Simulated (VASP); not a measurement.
# Density of states of MgAu

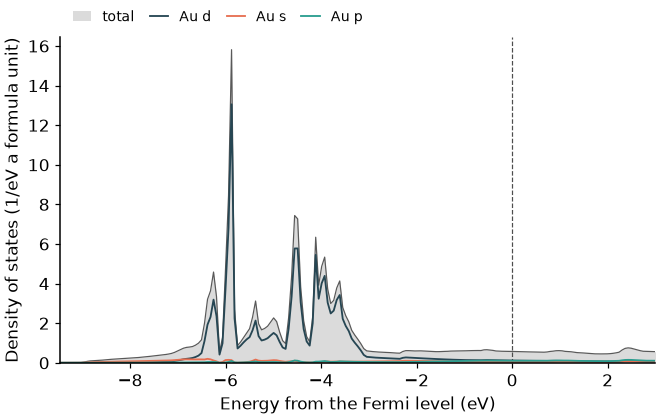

MgAu in the cubic space group Pm3̄m; a = 3.259 Å. A PBEsol calculation with spin–orbit coupling by VASP (10 × 10 × 10 k-points). Zero is the Fermi level.

The density of states at the Fermi level is 0.57 per eV and formula unit. The filled states reach without a break from zero down to about −9.0 eV and hold 13 electrons a formula unit; taken together they are mostly Au d (about 65 %). Of the uppermost eV alone Au d makes up only about 20 %. The curves by orbital and the shares of the total count only what lies inside spheres round the atoms; the rest lies between them.

Cost of the run (VASP, SCF and DOS, PBEsol, spin-orbit, MgAu, 2 atoms, k-mesh 10×10×10, cutoff 400 eV): 13 s of wall time on 2 MPI ranks of Intel Xeon 6975P-C (Granite Rapids), shared host.
